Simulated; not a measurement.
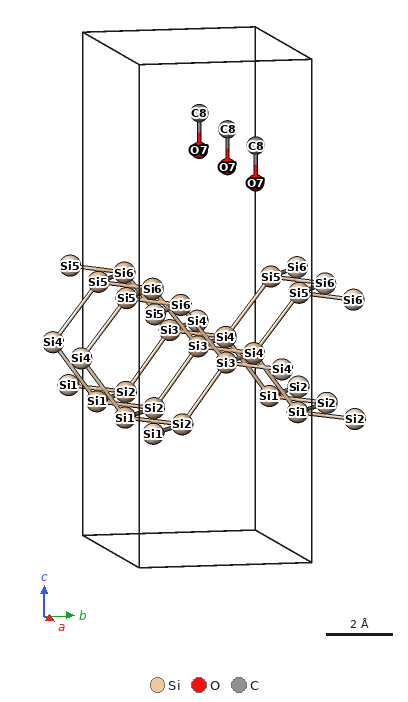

**Figure 1.** The structure (ball-and-stick view of the 2 × 1 repeat of the cell, with the vacuum cut short, seen slightly off an axis; neighbours outside the cell are drawn fainter; atoms are numbered from 1 in the order of the input). An atom can appear more than once, as a periodic image.

## Single-point calculation of Si₆CO

System: Si₆CO (slab, 8 atoms in the cell).
Method: DFT PBE+D3(BJ), scalar-relativistic, plane waves, PAW, PAW set soft_1, no spin polarisation.

The structure derives from an entry of the Crystallography Open Database. Figures and captions count atoms from 1; the log counts them from 0 in places.

**Input**
```yaml
crystal:
  lattice:
    - [3.8333442603, 0.0, 0.0]
    - [0.0, 5.4211674422, 0.0]
    - [0.0, 0.0, 22.5377548805]
  atoms:
    - { symbol: Si, position: [0.5, 0.0, 0.1774799673] }
    - { symbol: Si, position: [0.0, 0.25, 0.1774799673] }
    - { symbol: Si, position: [0.0, 0.5038841205, 0.2602884661] }
    - { symbol: Si, position: [0.5, 0.7461158795, 0.2602884661] }
    - { symbol: Si, position: [0.5, 0.0086034179, 0.3411056213] }
    - { symbol: Si, position: [0.0, 0.2413965821, 0.3411056213] }
    - { symbol: O, position: [1.0, 0.6752700846, 0.5052745911] }
    - { symbol: C, position: [1.0, 0.6752700846, 0.5563000817] }
basis:
  ecutwfc: 420
kpoints:
  mp_grid: { grid: [7, 5, 1] }
hamiltonian:
  xc: pbe
  pseudopotentials: { kind: paw, paw: { folder: soft_1 } }
  dispersion: d3bj
scf:
  occupations: { method: gaussian, width: 0.05 }
output:
  forces: true
  eigenvalues: true
  write_density: true
  write_potential: true
  elf: true
  volumetric_format: npy
efield:
  axis: 3
  dipole_correction: true
  ramp_width: 0.04
```

Machine: 1 thread of Arm Neoverse N1, 24 GiB of memory available, shared host.

Run as:
```bash
dft run input.yaml --threads 1 --pin off --max-ram 3072MiB --backend cpu --events-out ev --progress --plain --runs-dir out
```

**Log**
```
Engine: dft, aarch64-unknown-linux-gnu
Pseudopotentials: kind: paw
Pseudopotential: Si, paw, valence charge 4, recommended cutoff 420 eV (normal), [file]
Pseudopotential: O, paw, valence charge 6, recommended cutoff 420 eV (normal), [file]
Pseudopotential: C, paw, valence charge 4, recommended cutoff 420 eV (normal), [file]
Functional definition: PBE
  parameter kappa = 0.804
  parameter beta = 0.06672455060314922
  exchange = pbe_x(kappa = kappa, mu = beta*pi^2/3)
  correlation = pbe_c(beta = beta)
Crystal: 8 atoms, lattice volume = 468.362 Å³
Basis set: ecut = 420 eV, 9165 PW (Γ), exchange–correlation on 54×80×320 points (8 copies of the dense FFT grid, shifted against one another)
Bands: 25, of which v1, the nominal top of the filled ones, is band 17 counted from 1 (16 counted from 0)
Symmetry: 2 space group operations
Space group: Pm (ITA 6), of the structure as read, at distance tolerance 7.8e-5 Å
k-points: 12 of 35 (time reversal used)
Non-local potential: Si, projectors of the file, l = 0: 2, l = 1: 2, l = 2: 1
Non-local potential: O, projectors of the file, l = 0: 2, l = 1: 2, l = 2: 1
Non-local potential: C, projectors of the file, l = 0: 2, l = 1: 2, l = 2: 1
PAW form: soft (Blöchl's): semilocal exchange-correlation on the pseudo side does not see the compensation charge
PAW one-centre angular grid: Si, 110 points (default); XC on 64 Gauss nodes
PAW one-centre angular grid: O, 110 points (default); XC on 64 Gauss nodes
PAW one-centre angular grid: C, 110 points (default); XC on 64 Gauss nodes
Initial wavefunctions: pseudopotential atomic-orbital guess
Functional: x = pbe(κ = 0.804, μ = 0.2195149727645171), c = pbe(β = 0.06672455060314922)
SCF iter   1: F=—  HF=-4630.572689 eV  |F-HF|=—  |Δ(HF+E_count)|=         —  Δρ=3.55e-2  dr2=6.42e0  ethr=3.10e-3  p=0.000 e·Å  D=1.95e-7 V/Å  ΔV_dip=-0.00 eV  dr2_dipole=3.54e-3  V_vac-E_F(+/−)=6.31/6.31 eV  ⟨swp⟩=11.6  Hψ=2369  notcnv=0  defer=2
efield: sawtooth ramp at fractional position 0.8469 (placed from the atoms, in the widest stretch of the axis that holds none; the zero of the levels goes with the place), width 0.0400; the density the first Hamiltonian is built on has a dipole p = 0.000 e·Å; the dipole correction subtracts the counter field D = 1.95e-7 V/Å, which shifts the + side's vacuum level by -0.00 eV against the − side's; the planar-averaged density in the ramp window peaks in size at 4.9e-7 e/Å³
preconditioner: auto → LDOS  [metal: Δε(μ)=0.043 eV  Ē_g=7.949 eV  σ=0.050 eV  W_gap=0.43  n_scr=40 (ndim 8)  ℏωp=9.7 eV  f_vac=0.512  D(μ)=5.23/eV (n_scr^D=20)  β→1.0]
SCF iter   2: F=—  HF=-4631.442503 eV  |F-HF|=—  |Δ(HF+E_count)|=   8.70e-1  Δρ=5.32e-2  dr2=1.33e1  ethr=3.10e-3  p=0.109 e·Å  D=4.21e-2 V/Å  ΔV_dip=-0.95 eV  dr2_dipole=1.28e-1  V_vac-E_F(+/−)=4.03/4.98 eV  ⟨swp⟩=4.4  Hψ=1027  notcnv=0  defer=17
SCF iter   3: F=—  HF=-4629.218710 eV  |F-HF|=—  |Δ(HF+E_count)|=    2.22e0  Δρ=1.44e-2  dr2=1.39e0  ethr=3.10e-3  p=-0.137 e·Å  D=-5.31e-2 V/Å  ΔV_dip=1.20 eV  dr2_dipole=3.81e-2  V_vac-E_F(+/−)=6.46/5.27 eV  ⟨swp⟩=3.6  Hψ=900  notcnv=0  defer=24
SCF iter   4: F=—  HF=-4628.946452 eV  |F-HF|=—  |Δ(HF+E_count)|=   2.72e-1  Δρ=3.26e-3  dr2=1.37e-1  ethr=3.10e-3  p=-0.062 e·Å  D=-2.38e-2 V/Å  ΔV_dip=0.54 eV  dr2_dipole=4.75e-3  V_vac-E_F(+/−)=5.70/5.17 eV  ⟨swp⟩=3.0  Hψ=650  notcnv=0  defer=22
SCF iter   5: F=—  HF=-4628.926290 eV  |F-HF|=—  |Δ(HF+E_count)|=   2.02e-2  Δρ=7.72e-4  dr2=1.39e-2  ethr=4.04e-4  p=-0.030 e·Å  D=-1.15e-2 V/Å  ΔV_dip=0.26 eV  dr2_dipole=5.92e-4  V_vac-E_F(+/−)=5.24/4.98 eV  ⟨swp⟩=3.0  Hψ=547  notcnv=0  defer=22
SCF iter   6: F=—  HF=-4628.924668 eV  |F-HF|=—  |Δ(HF+E_count)|=   1.62e-3  Δρ=2.50e-4  dr2=1.43e-3  ethr=4.10e-5  p=-0.031 e·Å  D=-1.21e-2 V/Å  ΔV_dip=0.27 eV  dr2_dipole=1.90e-4  V_vac-E_F(+/−)=5.16/4.89 eV  ⟨swp⟩=2.4  Hψ=526  notcnv=0  defer=20
SCF iter   7: F=—  HF=-4628.924483 eV  |F-HF|=—  |Δ(HF+E_count)|=   1.85e-4  Δρ=8.73e-5  dr2=1.15e-4  ethr=4.21e-6  p=-0.028 e·Å  D=-1.10e-2 V/Å  ΔV_dip=0.25 eV  dr2_dipole=8.67e-7  V_vac-E_F(+/−)=5.10/4.85 eV  ⟨swp⟩=2.3  Hψ=446  notcnv=0  defer=19
SCF iter   8: F=—  HF=-4628.924476 eV  |F-HF|=—  |Δ(HF+E_count)|=   7.19e-6  Δρ=4.25e-5  dr2=1.37e-5  ethr=3.39e-7  p=-0.027 e·Å  D=-1.03e-2 V/Å  ΔV_dip=0.23 eV  dr2_dipole=1.43e-7  V_vac-E_F(+/−)=5.07/4.84 eV  ⟨swp⟩=2.0  Hψ=454  notcnv=0  defer=19
SCF iter   9: F=—  HF=-4628.924401 eV  |F-HF|=—  |Δ(HF+E_count)|=   7.46e-5  Δρ=1.42e-5  dr2=5.60e-6  ethr=4.03e-8  p=-0.026 e·Å  D=-1.01e-2 V/Å  ΔV_dip=0.23 eV  dr2_dipole=4.82e-7  V_vac-E_F(+/−)=5.07/4.84 eV  ⟨swp⟩=2.0  Hψ=463  notcnv=0  defer=19
SCF iter  10: F=—  HF=-4628.924401 eV  |F-HF|=—  |Δ(HF+E_count)|=   2.02e-7  Δρ=5.86e-6  dr2=4.92e-7  ethr=1.65e-8  p=-0.026 e·Å  D=-1.01e-2 V/Å  ΔV_dip=0.23 eV  dr2_dipole=1.03e-8  V_vac-E_F(+/−)=5.07/4.84 eV  ⟨swp⟩=2.1  Hψ=376  notcnv=0  defer=19
SCF iter  11: F=-4628.924401 eV  HF=-4628.924401 eV  |F-HF|=4.92e-8  |Δ(HF+E_count)|=   3.53e-8  Δρ=1.68e-6  dr2=7.25e-8  ethr=2.94e-10  p=-0.026 e·Å  D=-1.00e-2 V/Å  ΔV_dip=0.23 eV  dr2_dipole=6.16e-9  V_vac-E_F(+/−)=5.06/4.84 eV  ⟨swp⟩=21.9  Hψ=3041  notcnv=0
SCF 1 converged in 11 iterations: F = -4628.924401 eV  dr2 = 7.25e-8
  greatest PAW one-centre occupation: 0.892 electrons in one spin orbital (limit 2), on the O atom at site 6 (counted from 0), in its partial waves of l = 0
```

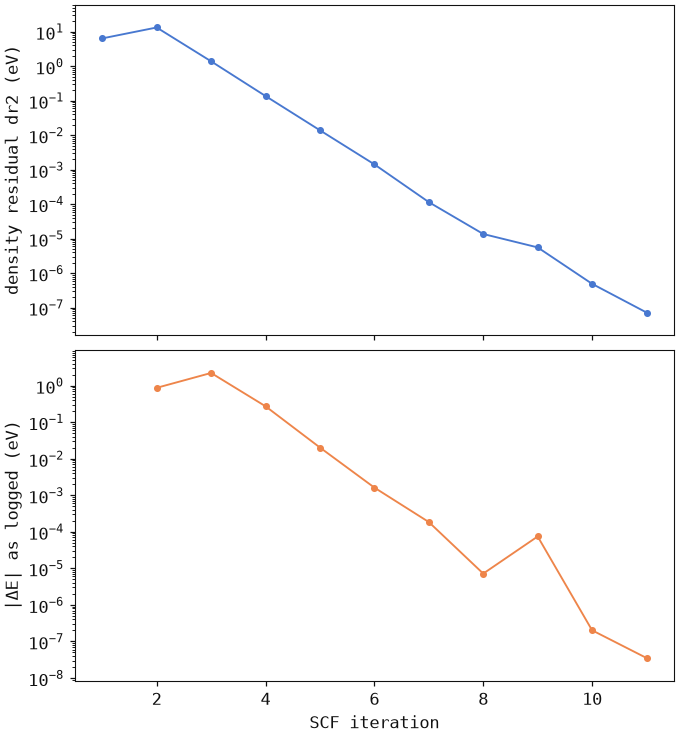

**Figure 2.** Convergence of the self-consistent field: density residual dr2 and size of the energy change against the SCF iteration. The residual comes down, with one marked jump up, by a factor of about 2, at step 2.

```
WARN: The output density's exchange-correlation potential varies sharply where the density is thin. Do not read a vacuum level from v_tot or v_xc, or from such a field of the output density. On a cell that repeats whose density bears no net charge and no dipole along the vacuum's axis use v_es (v_loc + v_h of the components); under efield.dipole_correction with no amplitude use v_es + v_field, which holds any external_charges[].barrier, or the levels of the report's work_function block, which leave it out; under a non-zero efield.amplitude the vacuum is tilted and has no level; on a cell that repeats and bears such a dipole with no correction it is tilted too, and efield.dipole_correction with no amplitude gives each side of its ramp a level where efield: is served; in a cell that repeats whose density bears a net charge (total_charge, or a fill off its count) it is curved and has none; of a slab under crystal.periodic whose density bears no net charge use v_es, which has a level on each side, short of where the two are joined; of another it falls or rises all the way out and has none; of a slab beside external_charges read slab_vacuum_level instead, which it has where they leave it neutral. The grid or the basis barely resolves most such structure, and the values can differ between equally converged runs; as a rule a tighter scf.convergence.dr2_threshold does not remove it. Where the density itself ripples (under the LDA too) a higher basis.ecutwfc lessens it. The files hold the spikes' plane waves up to the density's cutoff. Files: v_tot_of_output_density and the like, and their columns of v_z.tsv (output.write_potential); v_xc_of_output_density and the like, and their columns of v_comp_z.tsv (output.write_potential_components). Measured: with its Gaussian average of σ = 0.25 Å subtracted twice, the exchange-correlation potential is over 0.1 eV at 2778 of the grid points where the equally averaged density (valence and model cores) is under 1e-3 e/Å³, and 1.75 eV at the most among them, at an averaged density of 7.8e-4 e/Å³. The input density's (outcome.potential() and, of a run that writes arrays, v_tot and v_xc) is over 0.1 eV, so measured, at 2779 points of its own thin density, 1.75 eV at the most. See output.write_potential in the manual, Limitations
SCF converged after 11 iterations
Free energy (F): -4628.924401 eV
Harris-Foulkes:  -4628.924401 eV  (|F-HF|=4.92e-8)
Internal energy: -4628.917918 eV  (E = F + TS)
E sigma→0 (E₀):  -4628.921160 eV
Entropy (-TS):   -0.006483 eV (-0.810 meV/atom)
Fermi energy:    -1.615114 eV
Dipole field:    D = -0.010099 V/Å  (p = -0.026140 e·Å, saw-weighted, corrected)
Work function:   Φ+ = 5.0655 eV   Φ− = 4.8378 eV
Levels:          The Fermi level and band energies are counted from a zero that moves with the ramp; work functions are not
--- Per-component energies (eV) ---
  E_band       = -270.786306
  E_kinetic    = 480.198113
  E_local      = -6690.507228  (includes V_loc(G=0)·N_el)
  E_nonlocal   = 216.795226
  E_hartree    = 3102.204620
  E_xc         = -448.356872
  E_vxc        = -422.974954  (∫ρ·V_xc dr)
  E_paw        = -3330.057348  (= ΣΔE_a)
  E_vpaw       = -58.478831  (= ΣTr[D̂ρ^β])
  E_aug_tail   = 0.001013  (compensation charges beyond the density's cutoff)
  E_efield     = 0.000132  (sawtooth field / dipole correction)
  E_vefield    = -0.224258  (∫n·V_field dr)
  E_ewald      = 2042.404544
  E_disp       = -1.600119  (pairwise vdW)
  E_smearing   = -0.006483  (= −TS)
  E_closure    = 0.000000  (closes the sum)
  Σ components = -4628.924401   (vs F -4628.924401, Δ=0.00e0)
--- Forces (eV/Å), atoms counted from 1 ---
  atom   1  Si     0.00000000     0.55256589    -0.05739495
  atom   2  Si    -0.00000000    -0.55238313    -0.05842310
  atom   3  Si    -0.00000000    -0.08230200     0.00184634
  atom   4  Si     0.00000000     0.08133209     0.00088074
  atom   5  Si     0.00000000    -0.00123437     0.07459489
  atom   6  Si     0.00000000     0.00002598     0.07314833
  atom   7  O      0.00000000     0.00251788     1.51194724
  atom   8  C     -0.00000000    -0.00054295    -1.54653694
  max |Σ_I F_I| component: 6.26e-5 eV/Å
--- Band table (eV; the first three rows and the last of 12) ---
  k-point 0: bands = ["-25.9797", "-13.0349", "-11.1897", "-11.0912", "-9.7320", "-8.6946", "-8.6180", "-8.4482", "-6.1456", "-6.1256", "-4.9166", "-4.8081", "-4.1111", "-2.8323", "-2.3330", "-2.0136", "-1.9157", "-1.3435", "-0.4252", "0.4800", "0.8746", "1.0075", "1.3792", "1.4742", "1.6604"]
  k-point 1: bands = ["-25.9797", "-12.8690", "-11.1414", "-11.0871", "-10.5515", "-8.6257", "-8.4479", "-7.8533", "-6.7581", "-6.1355", "-4.7560", "-4.1926", "-3.9721", "-2.8166", "-2.6821", "-2.2376", "-2.0680", "-0.9609", "-0.2087", "0.0079", "0.7678", "0.9718", "1.3065", "1.3808", "1.8248"]
  k-point 2: bands = ["-25.9796", "-12.3798", "-11.5924", "-11.0975", "-11.0055", "-8.6373", "-8.4476", "-7.3655", "-6.9042", "-6.1204", "-4.9904", "-3.5727", "-3.4694", "-3.0007", "-2.6676", "-2.6252", "-1.6632", "-1.3662", "-0.6919", "0.3977", "0.6263", "0.7759", "1.1803", "1.3836", "2.3563"]
  k-point 11: bands = ["-25.9653", "-11.0523", "-10.9995", "-10.5966", "-9.4081", "-8.7567", "-8.5913", "-8.3954", "-8.2866", "-7.9088", "-5.8677", "-5.0092", "-4.6360", "-4.2575", "-3.7514", "-2.5277", "-1.8464", "-1.2459", "-0.6363", "0.4801", "0.9099", "1.2115", "1.8858", "1.9299", "2.7410"]
```

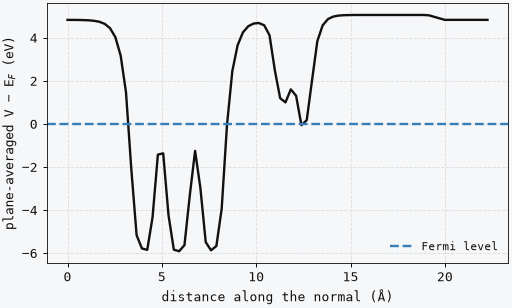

**Figure 3.** Plane average of the electrostatic potential energy of an electron across the cell, from the Fermi level. The vacuum level lies 5.07 eV above the Fermi level on the upper side and 4.84 eV on the lower.

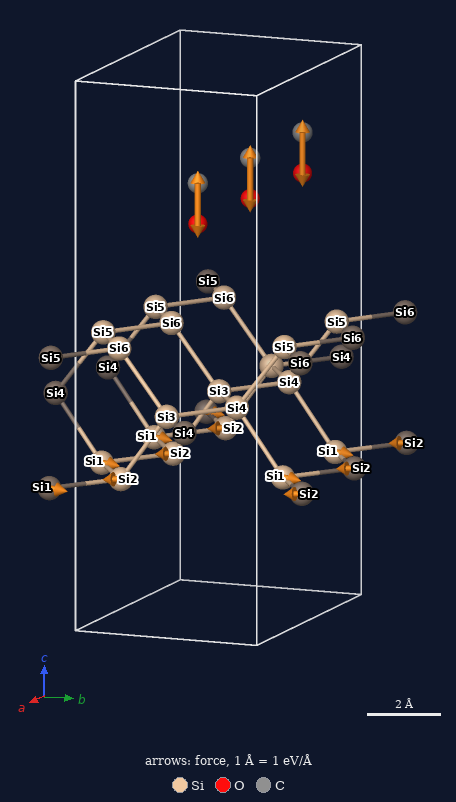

**Figure 4.** Forces on the atoms as orange arrows (ball-and-stick view of the 2 × 1 repeat of the cell, with the vacuum cut short, seen slightly off an axis; neighbours outside the cell are drawn fainter; atoms are numbered from 1 in the order of the input); the smallest are left out. The largest act on C8 (1.55 eV/Å); O7 (1.51 eV/Å); Si1, Si2 (0.56 eV/Å). The geometry is not a stationary point of this energy.

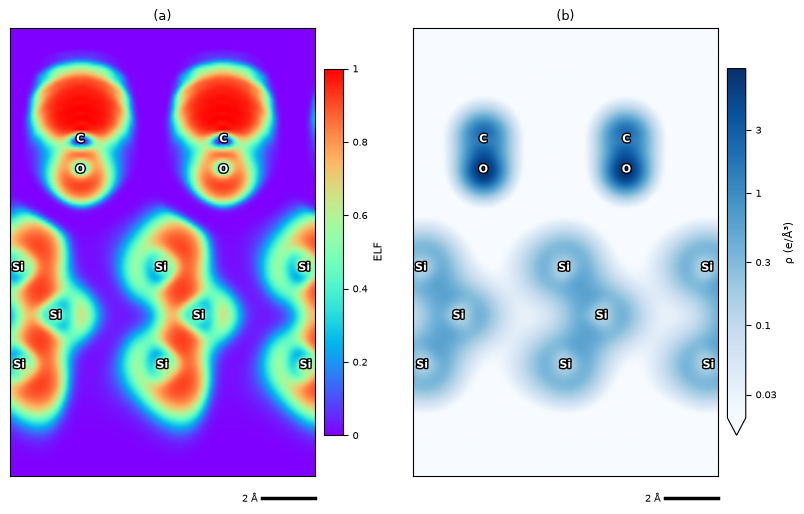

**Figure 5.** (a) ELF; (b) valence electron density on the (100) plane of the calculation cell, a cut from vacuum to vacuum. C–O (1.15 Å): ρ is about 4 e/Å³ halfway; the ELF peaks at about 0.85 between the atoms (inside overlapping PAW spheres, so only a guide) (a multiple bond by its length, whose ELF region spreads away from the axis). Si–Si (2.32 Å): the density is about 0.56 e/Å³ at the midpoint, a local maximum along the line; the ELF peaks at about 0.90 between the atoms, which marks a covalent bond. The density dies away to nearly zero in the vacuum. In a PAW calculation such maps are meaningful between the atoms, not at the nuclei.

**Key numbers**

| quantity | value |
| --- | --- |
| outcome | converged |
| electrons treated | 34 |
| free energy | −4628.9244 eV |
| work function, top face | 5.07 eV |
| work function, bottom face | 4.84 eV |
| Fermi energy | −1.615 eV |
| gap on the k-point mesh | none (metallic) |
| work function (upper face) | 5.07 eV |
| largest force (length of the vector) | 1.547 eV/Å |
| wall time | 39 s |
| peak memory | 0.52 GiB |

The program warns: the exchange-correlation potential is rough where the density is thin.
